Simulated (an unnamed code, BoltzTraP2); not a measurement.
# Carriers in CdS (Hawleyite)

How do electrons and holes move in CdS (Hawleyite)? Find the band edges, their curvature and the transport coefficients against doping.

Main program and level: unnamed code; DFT PBEsol, scalar-relativistic, plane waves, PAW.

**1. Set-up**

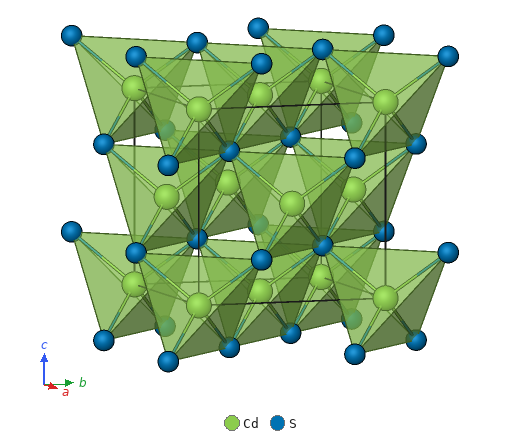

The starting structure, seen slightly off an axis (cadmium green, sulfur blue). This picture shows the conventional cell, with its axes. Some periodic images of atoms are drawn too.

Structure file:

```cif
data_structure
_symmetry_space_group_name_H-M 'P 1'
_symmetry_Int_Tables_number 1
_cell_length_a 4.1246
_cell_length_b 4.1246
_cell_length_c 4.1246
_cell_angle_alpha 60.000
_cell_angle_beta 60.000
_cell_angle_gamma 60.000
_cell_volume 49.62
loop_
_atom_site_label
_atom_site_type_symbol
_atom_site_fract_x
_atom_site_fract_y
_atom_site_fract_z
_atom_site_occupancy
Cd1 Cd 0.00000 0.00000 0.00000 1
S2 S 0.75000 0.75000 0.75000 1
```

**2. A first look on a coarse mesh**

A coarse mesh with broad smearing shows cheaply whether there is a gap and how far the cell is from rest. The later settings follow from it.

input.yaml

```yaml
crystal:
  lattice:
    - [0.0, 2.9165, 2.9165]
    - [2.9165, 0.0, 2.9165]
    - [2.9165, 2.9165, 0.0]
  atoms:
    - { symbol: Cd, position: [0.0, 0.0, 0.0] }
    - { symbol: S, position: [0.75, 0.75, 0.75] }
kpoints:
  mp_grid: { grid: [6, 6, 6] }
hamiltonian:
  xc: pbesol
scf:
  occupations: { method: gaussian, width: 0.05 }
output:
  forces: true
  stress: true
  eigenvalues: true
```

The run is started by

```
> dft run input.yaml --threads 4 --pin off --max-ram 9216MiB --backend cpu --events-out ev --progress --plain --runs-dir out
```

Numbers of over 12 decimals in the logs are rounded to 6 here.

Output:

```text
Engine: dft, aarch64-unknown-linux-gnu
Pseudopotentials: kind: paw
Pseudopotential: Cd, paw, valence charge 20, recommended cutoff 420 eV (normal), Cd.paw
Pseudopotential: S, paw, valence charge 6, recommended cutoff 420 eV (normal), S.paw
Functional definition: PBEsol
  exchange = pbesol_x
  correlation = pbesol_c
Crystal: 2 atoms, lattice volume = 49.615 Å³
Basis set: ecut = 420 eV, 941 PW (Γ), exchange–correlation on 60×60×60 points (8 copies of the dense FFT grid, shifted against one another)
Bands: 17, of which v1, the nominal top of the filled ones, is band 13 counted from 1 (12 counted from 0)
Symmetry: 24 space group operations
Space group: F-43m (ITA 216), of the structure as read, at distance tolerance 3.7e-5 Å
k-points: 16 of 216 (time reversal used)
Non-local potential: Cd, projectors of the file, l = 0: 3, l = 1: 2, l = 2: 2, l = 3: 1
Non-local potential: S, projectors of the file, l = 0: 2, l = 1: 2, l = 2: 2
PAW form: soft (Blöchl's): semilocal exchange-correlation on the pseudo side does not see the compensation charge
PAW frozen core: Cd, regenerated for the run's functional, and the local potential with it (the file was generated under x = pbe(κ = 0.804, μ = 0.219515), c = pbe(β = 0.066725))
PAW frozen core: S, regenerated for the run's functional, and the local potential with it (the file was generated under x = pbe(κ = 0.804, μ = 0.219515), c = pbe(β = 0.066725))
PAW one-centre angular grid: Cd, 590 points (default); XC on 64 Gauss nodes
PAW one-centre angular grid: S, 110 points (default); XC on 64 Gauss nodes
Initial density: superposition of atomic densities (neutral atoms: chi_scale 0, normalization atom), corrected by the library's trained network
Initial wavefunctions: pseudopotential atomic-orbital guess
Functional: x = pbesol(κ = 0.804, μ = 0.123457), c = pbesol(β = 0.046)
SCF iter   1: F=—  HF=-9070.225490 eV  |F-HF|=—  |Δ(HF+E_count)|=         —  Δρ=5.20e-3  dr2=1.80e-2  ethr=1.77e-3  ⟨swp⟩=5.4  Hψ=1303  notcnv=0
preconditioner: auto → none  [insulator: Δε(μ)=0.934 eV  Ē_g=12.226 eV  σ=0.050 eV  W_gap=1.00  n_scr=14 (ndim 8)  ℏωp=22.4 eV  f_vac=0.128  D(μ)=0.00/eV (n_scr^D=0)  ε∞_Penn≈4.3]
SCF iter   2: F=—  HF=-9070.220331 eV  |F-HF|=—  |Δ(HF+E_count)|=   5.16e-3  Δρ=1.06e-3  dr2=3.05e-4  ethr=6.91e-5  ⟨swp⟩=2.6  Hψ=608  notcnv=0
SCF iter   3: F=—  HF=-9070.220309 eV  |F-HF|=—  |Δ(HF+E_count)|=   2.21e-5  Δρ=4.83e-4  dr2=5.84e-5  ethr=1.17e-6  ⟨swp⟩=2.0  Hψ=410  notcnv=0
SCF iter   4: F=—  HF=-9070.220337 eV  |F-HF|=—  |Δ(HF+E_count)|=   2.79e-5  Δρ=2.28e-4  dr2=2.26e-5  ethr=2.25e-7  ⟨swp⟩=2.1  Hψ=403  notcnv=0
SCF iter   5: F=—  HF=-9070.220332 eV  |F-HF|=—  |Δ(HF+E_count)|=   4.42e-6  Δρ=2.02e-5  dr2=1.48e-7  ethr=8.70e-8  ⟨swp⟩=2.1  Hψ=408  notcnv=0
SCF iter   6: F=-9070.220332 eV  HF=-9070.220332 eV  |F-HF|=9.72e-9  |Δ(HF+E_count)|=   1.00e-7  Δρ=5.04e-6  dr2=8.09e-9  ethr=3.85e-10  ⟨swp⟩=5.0  Hψ=1211  notcnv=0
SCF 1 converged in 6 iterations: F = -9070.220332 eV  dr2 = 8.09e-9
  greatest PAW one-centre occupation: 1.000 electrons in one spin orbital (limit 2), on the Cd atom at site 0 (counted from 0), in its partial waves of l = 0
SCF converged after 6 iterations
Free energy (F): -9070.220332 eV
Harris-Foulkes:  -9070.220332 eV  (|F-HF|=9.72e-9)
Internal energy: -9070.220332 eV  (E = F + TS)
E sigma→0 (E₀):  -9070.220332 eV
Fermi energy:    7.308809 eV
--- Per-component energies (eV) ---
  E_band       = -508.960221
  E_kinetic    = 611.244495
  E_local      = -4012.844298  (includes V_loc(G=0)·N_el)
  E_nonlocal   = 65.415741
  E_hartree    = 1839.982941
  E_xc         = -271.215553
  E_vxc        = -307.929357  (∫ρ·V_xc dr)
  E_paw        = -4598.226283  (= ΣΔE_a)
  E_vpaw       = -544.818123  (= ΣTr[D̂ρ^β])
  E_aug_tail   = 0.000014  (compensation charges beyond the density's cutoff)
  E_ewald      = -2704.981299
  E_core_change = 0.403909  (= ΣΔE_core)
  E_smearing   = -0.000000  (= −TS)
  E_closure    = 0.000000  (closes the sum)
  Σ components = -9070.220332   (vs F -9070.220332, Δ=0.00e0)
--- Forces (eV/Å), atoms counted from 1 ---
  atom   1  Cd    -0.00000000     0.00000000     0.00000000
  atom   2  S      0.00000000    -0.00000000    -0.00000000
  max |Σ_I F_I| component: 1.02e-16 eV/Å
--- Stress (GPa, compression-positive) ---
       -0.262653       0.000000      -0.000000
        0.000000      -0.262653       0.000000
       -0.000000       0.000000      -0.262653
  P = ⅓ Tr σ = -0.2627 GPa (-2.627 kbar)
--- Band table (eV; the first three rows and the last of 16) ---
  k-point 0: bands = [... 9 lower, -0.4320, 6.8066, 6.8066, 6.8066, 7.8083, 13.2249, 13.2249, 13.2249]
  k-point 1: bands = [... 9 lower, -0.4329, 5.2578, 6.5980, 6.5980, 9.0007, 12.8679, 13.5437, 13.5437]
  k-point 2: bands = [... 9 lower, -0.4154, 3.3475, 6.2194, 6.2194, 9.6587, 13.3811, 13.7715, 13.7715]
  k-point 15: bands = [... 9 lower, 0.1589, 2.8337, 4.5883, 4.6579, 11.3866, 11.8289, 14.8544, 15.0157]
```

The job ended after 0.49 s (4 threads of Arm Neoverse V2, shared host; peak memory 0.3 GiB; 1.4 s of CPU time).

This step gave:

```
free energy                         : -9070.2203 eV
pressure                            : -0.2627 GPa
energy per atom                     : -4535.1102 eV
volume per atom                     : 24.81 Å³
VBM k                               : 0, 0, 0
CBM k                               : 0, 0, 0
gap on the ground-state mesh        : 1.002 eV
direct gap on the ground-state mesh : 1.002 eV
```

The cell starts near rest (-0.3 GPa), and the mesh shows a gap of 1.00 eV.

**3. The cell as tabulated**

The cell keeps its given size, so that the results do not carry the functional's error in volume. Symmetry or small forces leave the ions in place.

input.yaml, the sections that differ from step 2:

```yaml
kpoints:
  mp_grid: { grid: [8, 8, 8] }
scf:
  occupations: { method: gaussian, width: 0.02 }
output:
  forces: true
  stress: true
  eigenvalues: true
  populations: true
# crystal, hamiltonian: as in step 2
```

Output:

```text
[...]
Crystal: 2 atoms, lattice volume = 49.615 Å³
Basis set: ecut = 420 eV, 941 PW (Γ), exchange–correlation on 60×60×60 points (8 copies of the dense FFT grid, shifted against one another)
Bands: 17, of which v1, the nominal top of the filled ones, is band 13 counted from 1 (12 counted from 0)
Symmetry: 24 space group operations
[...]
k-points: 29 of 512 (time reversal used)
[...]
SCF iter   1: F=—  HF=-9070.228228 eV  |F-HF|=—  |Δ(HF+E_count)|=         —  Δρ=5.28e-3  dr2=1.87e-2  ethr=1.77e-3  ⟨swp⟩=5.9  Hψ=2506  notcnv=0
[...]
SCF iter   6: F=-9070.222837 eV  HF=-9070.222837 eV  |F-HF|=9.18e-9  |Δ(HF+E_count)|=   1.13e-7  Δρ=5.35e-6  dr2=8.94e-9  ethr=3.85e-10  ⟨swp⟩=5.0  Hψ=2153  notcnv=0
SCF 1 converged in 6 iterations: F = -9070.222837 eV  dr2 = 8.94e-9
[...]
SCF converged after 6 iterations
Free energy (F): -9070.222837 eV
[...]
Internal energy: -9070.222837 eV  (E = F + TS)
E sigma→0 (E₀):  -9070.222837 eV
Fermi energy:    7.305787 eV
[...]
--- Stress (GPa, compression-positive) ---
       -0.271113      -0.000000      -0.000000
        0.000000      -0.271113       0.000000
       -0.000000       0.000000      -0.271113
  P = ⅓ Tr σ = -0.2711 GPa (-2.711 kbar)
--- Band table (eV; the first three rows and the last of 29) ---
  k-point 0: bands = [... 9 lower, -0.4319, 6.8041, 6.8041, 6.8041, 7.8071, 13.2241, 13.2241, 13.2241]
  k-point 1: bands = [... 9 lower, -0.4331, 5.7457, 6.6800, 6.6800, 8.6736, 12.9523, 13.4241, 13.4241]
  k-point 2: bands = [... 9 lower, -0.4279, 4.2658, 6.4010, 6.4010, 9.4663, 12.9468, 13.7314, 13.7314]
  k-point 28: bands = [... 9 lower, 0.2035, 2.8460, 4.4910, 4.5786, 12.0988, 12.1668, 13.8975, 14.6672]
--- Löwdin populations: 2 sites ---
  site symbol       q [e]
     0     Cd     18.7397
     1      S      7.0563
  spilling = 0.007844 (of n_electrons = 26.000000)
```

The job ended after 0.84 s (4 threads; peak memory 0.33 GiB).

This step gave:

| Item | Value |
| --- | --- |
| free energy | -9070.2228 eV |
| pressure | -0.2711 GPa |
| energy per atom | -4535.1114 eV |
| gap on the ground-state mesh | 1.003 eV |
| direct gap on the ground-state mesh | 1.003 eV |

The value for the gap on the ground-state mesh stays at 1.00 eV, as in step 2 (changed since: k-mesh 8×8×8 and smearing width 0.02 eV).

**4. Band mesh and path**

A mesh of 20×20×20 points at fixed density shows where the extrema lie and feeds the interpolation.

input.yaml, the sections that differ from step 3:

```yaml
kpoints:
  mp_grid: { grid: [8, 8, 8] }
  band_path:
    path:
      - [[0.0, 0.0, 0.0], [-0.5, -0.5, 0.0], [-0.375, -0.375, 0.25]]
      - [[-0.375, 0.0, 0.375], [0.0, 0.0, 0.0], [0.0, 0.0, 0.5], [-0.5, -0.25, 0.25], [-0.5, -0.5, 0.0]]
    npoints: 8
scf:
  occupations: { method: gaussian, width: 0.01 }
  n_extra_bands: 8
output:
  eigenvalues: true
  boltztrap: { nscf_kmesh: [20, 20, 20] }
checkpoint:
  read: start.run
  write: ck
  compress: false
  write_wavefunctions: false
  write_every: 100000
# crystal, hamiltonian: as in step 3
```

Output:

```text
Warning: checkpoint.read: basis.xc_grid differs: saved 2, current 1 (points along each axis for each point of the dense box; where the key is left out runs that use forces, runs that use the stress, dielectric runs by a finite field, finite-displacement phonons, runs of phonons.displacement_patterns under a GGA or a meta-GGA, phonons by method: dfpt, dielectric runs by the response, runs on support functions, runs on [...]
[...]
Crystal: 2 atoms, lattice volume = 49.615 Å³
Basis set: ecut = 420 eV, 941 PW (Γ)
Bands: 21, of which v1, the nominal top of the filled ones, is band 13 counted from 1 (12 counted from 0)
Symmetry: 24 space group operations
[...]
k-points: 29 of 512 (time reversal used)
[...]
iter 1 solved again at ethr=8.96e-8 eV; its pass at ethr=3.10e-3 eV (dr2=2.33e-5 eV) is discarded
[...]
SCF iter   2: F=-9070.222852 eV  HF=-9070.222852 eV  |F-HF|=4.02e-9  |Δ(HF+E_count)|=   6.80e-9  Δρ=2.24e-6  dr2=1.86e-9  ethr=3.36e-11  ⟨swp⟩=4.2  Hψ=1738  notcnv=0
SCF 1 converged in 2 iterations: F = -9070.222852 eV  dr2 = 1.86e-9
[...]
NSCF: frozen V_eff on 50 k-points
[...]
SCF converged after 2 iterations
Free energy (F): -9070.222852 eV
[...]
Internal energy: -9070.222852 eV  (E = F + TS)
E sigma→0 (E₀):  -9070.222852 eV
Fermi energy:    7.305590 eV
[...]
--- Band table (eV; the first three rows and the last of 29) ---
  k-point 0: bands = [... 9 lower, -0.4321, 6.8040, 6.8040, 6.8040, 7.8070, 13.2241, 13.2241, 13.2241, ... 4 higher]
  k-point 1: bands = [... 9 lower, -0.4332, 5.7456, 6.6800, 6.6800, 8.6736, 12.9523, 13.4241, 13.4241, ... 4 higher]
  k-point 2: bands = [... 9 lower, -0.4280, 4.2658, 6.4010, 6.4010, 9.4662, 12.9468, 13.7314, 13.7314, ... 4 higher]
  k-point 28: bands = [... 9 lower, 0.2034, 2.8460, 4.4909, 4.5786, 12.0988, 12.1668, 13.8975, 14.6672, ... 4 higher]
```

The job ended after 5.2 s (4 threads; peak memory 0.38 GiB; 20 s of CPU time).

Numbers from this step:

```yaml
free_energy: -9070.2229 eV
```

Electronic bands along the path, in eV, zero at the Fermi level of the run; v1 is the highest filled band, c1 the lowest empty one:

```tsv
point	v3	v2	v1	c1	c2
Γ	-0.50	-0.50	-0.50	0.50	5.92
X	-4.51	-2.41	-2.41	2.89	3.75
U	-4.49	-3.08	-2.05	3.60	4.85
jump to K	-4.49	-3.08	-2.05	3.60	4.85
Γ	-0.50	-0.50	-0.50	0.50	5.92
L	-4.97	-1.26	-1.26	2.38	6.39
W	-4.46	-2.81	-2.73	4.79	4.86
X	-4.51	-2.41	-2.41	2.89	3.75
```

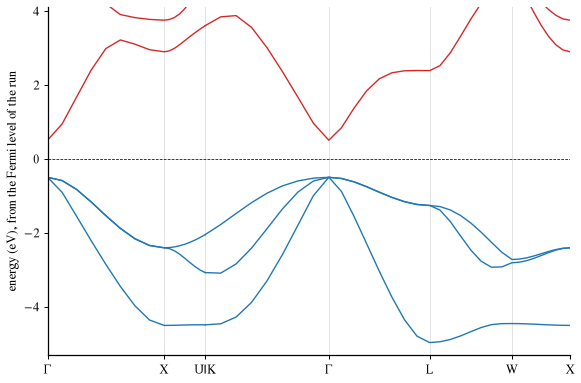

Electronic bands along the path; lines of filled and empty bands in two colours.

On this path the gap is direct, 1.00 eV, with the valence top at Γ and the conduction bottom at Γ.

**5. Effective masses**

Central differences along 13 directions give the curvature at each extremum. Two step lengths are used, which the caption names.

input.yaml, the sections that differ from step 4:

```yaml
kpoints:
  mp_grid: { grid: [8, 8, 8] }
output:
  eigenvalues: true
  eigenstates:
    kpoints:
      - [0.0, 0.0, 0.0]
      - [0.0, 0.003713403, 0.003713403]
      - [0.003713403, 0.0, 0.003713403]
      - [0.003713403, 0.003713403, 0.0]
      - [0.002625773, 0.002625773, 0.005251545]
      - [-0.002625773, 0.002625773, 0.0]
      - [0.002625773, 0.005251545, 0.002625773]
      - [-0.002625773, 0.0, 0.002625773]
      [... 98 more points cut here ...]
# crystal, hamiltonian, scf, checkpoint: as in step 4
```

Output:

```text
[...]
Crystal: 2 atoms, lattice volume = 49.615 Å³
Basis set: ecut = 420 eV, 941 PW (Γ)
Bands: 21, of which v1, the nominal top of the filled ones, is band 13 counted from 1 (12 counted from 0)
Symmetry: 24 space group operations
[...]
k-points: 29 of 512 (time reversal used)
[...]
SCF iter   2: F=-9070.222852 eV  HF=-9070.222852 eV  |F-HF|=4.02e-9  |Δ(HF+E_count)|=   6.80e-9  Δρ=2.24e-6  dr2=1.86e-9  ethr=3.36e-11  ⟨swp⟩=4.2  Hψ=1738  notcnv=0
SCF 1 converged in 2 iterations: F = -9070.222852 eV  dr2 = 1.86e-9
[...]
SCF converged after 2 iterations
Free energy (F): -9070.222852 eV
[...]
Internal energy: -9070.222852 eV  (E = F + TS)
E sigma→0 (E₀):  -9070.222852 eV
Fermi energy:    7.305590 eV
[...]
--- Band table (eV; the first three rows and the last of 29) ---
  k-point 0: bands = [... 9 lower, -0.4321, 6.8040, 6.8040, 6.8040, 7.8070, 13.2241, 13.2241, 13.2241, ... 4 higher]
  k-point 1: bands = [... 9 lower, -0.4332, 5.7456, 6.6800, 6.6800, 8.6736, 12.9523, 13.4241, 13.4241, ... 4 higher]
  k-point 2: bands = [... 9 lower, -0.4280, 4.2658, 6.4010, 6.4010, 9.4662, 12.9468, 13.7314, 13.7314, ... 4 higher]
  k-point 28: bands = [... 9 lower, 0.2034, 2.8460, 4.4909, 4.5786, 12.0988, 12.1668, 13.8975, 14.6672, ... 4 higher]
```

The job ended after 2.5 s (4 threads; peak memory 0.32 GiB; 9.1 s of CPU time).

Numbers from this step:

* gap: 1.003 eV
* least direct gap at the extrema: 1.003 eV

Principal masses from central differences at 0.008 and 0.03 1/Å; none where several bands meet, where no mass tensor could be fitted or where the gap at the point is too small for a parabola. Band extrema:

```tsv
band	point	k1	k2	k3	valleys in the zone	degeneracy	E - E_VBM (eV)	direct gap there (eV)	m1 (m_e)	m2 (m_e)	m3 (m_e)	DOS mass of one valley (m_e)	conductivity mass (m_e)	non-parabolicity (1/eV)
conduction	Γ	0	0	0	1	1	1.003	1.003	0.112	0.112	0.112	0.112	0.112	0.98
valence	Γ	0	0	0	1	3	0	1.003	-	-	-	-	-	-
```

Cartesian directions of the cell. Directional masses, by row:

```tsv
band	point	branch from the edge	offset from the edge (eV)	m along 100 (m_e)	m along 010 (m_e)	m along 001 (m_e)	m along 110 (m_e)	m along 101 (m_e)	m along 011 (m_e)	m along 111 (m_e)
conduction	Γ	1	0	0.111	0.111	0.111	0.112	0.112	0.112	0.112
valence	Γ	1	0	0.755	0.755	0.755	3.27	3.27	3.27	1.55
valence	Γ	2	0	0.755	0.755	0.755	0.754	0.754	0.754	1.55
valence	Γ	3	0	0.118	0.118	0.118	0.105	0.105	0.105	0.102
```

Band alignment, in eV, zero at the valence-band maximum:

```tsv
	energy (eV)
conduction Γ	1.00
valence Γ	0.00
valence Γ	0.00
valence Γ	0.00
```

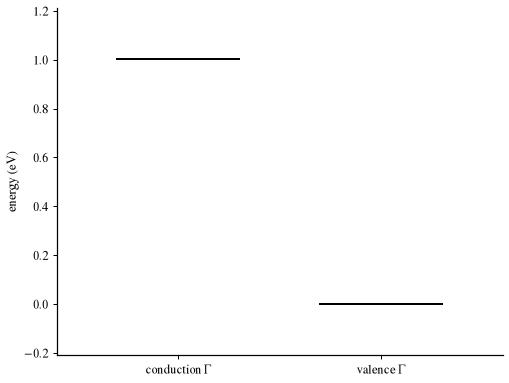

Band alignment.

The refined gap is 1.003 eV, within a few meV of the value on the ground-state mesh. The valence top is threefold here, which spin–orbit coupling would split.

(Continued in part 2 of 2.)

[Launcher and loader lines and one remark on files are left out of these logs.]

[Logs are printed without paths, hosts, clocks, repeated set-up lines and the standing remarks that a program may print on its own settings, such as how far it seeks lower states.]

[Hosts, paths, dates, database ids (printed as entryN), source tags and the programs' standing remarks are cut or masked in the printed files.]
